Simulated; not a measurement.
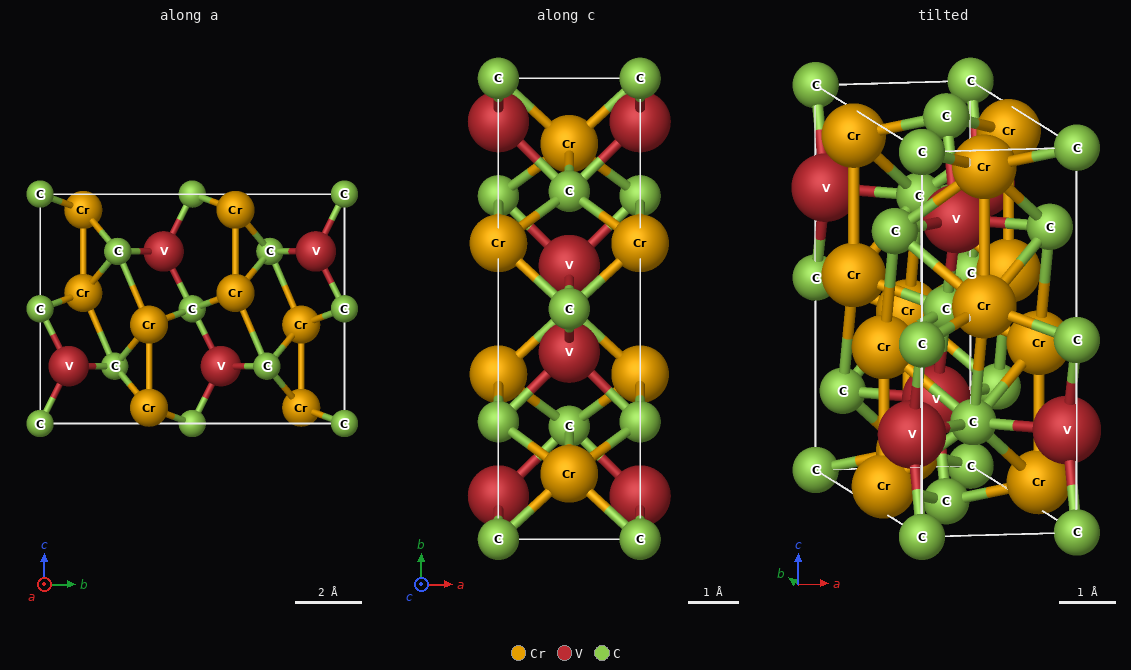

The image is a ball-and-stick drawing of a crystal, viewed along the a axis, along the c axis and slightly off an axis. The edges of the conventional unit cell are marked. Cell: a = 2.854 Å, b = 9.284 Å, c = 6.999 Å, α = 90.00°, β = 90.00°, γ = 90.00°.

Composition: VCr$_{2}$C$_{2}$. It is base-centred orthorhombic, space group Cmcm (No. 63). Content of the cell: 4 V, 8 Cr, 8 C (Z = 4). Coordination numbers (contacts within bonding distance): V 4, Cr 6 and C 6 to 8 (mean 7.0). Not all metal-metal contacts are counted.

Starting structure: a structure as deposited in the Crystallography Open Database. Earlier steps of the study may have refined or changed the cell and positions. It went into a calculation with the program.

At this level of theory the cell isn't at rest (stretched, at -10 GPa), so its distances can differ from those at equilibrium, the more so the softer the solid.

Time and hardware: the run behind this (10 atoms in its input) took 53 s of wall time on 4 threads of Intel Xeon Platinum 8375C (Ice Lake), with a peak memory of 1 GiB. The host was shared, so the time is rough. The program was a development build.
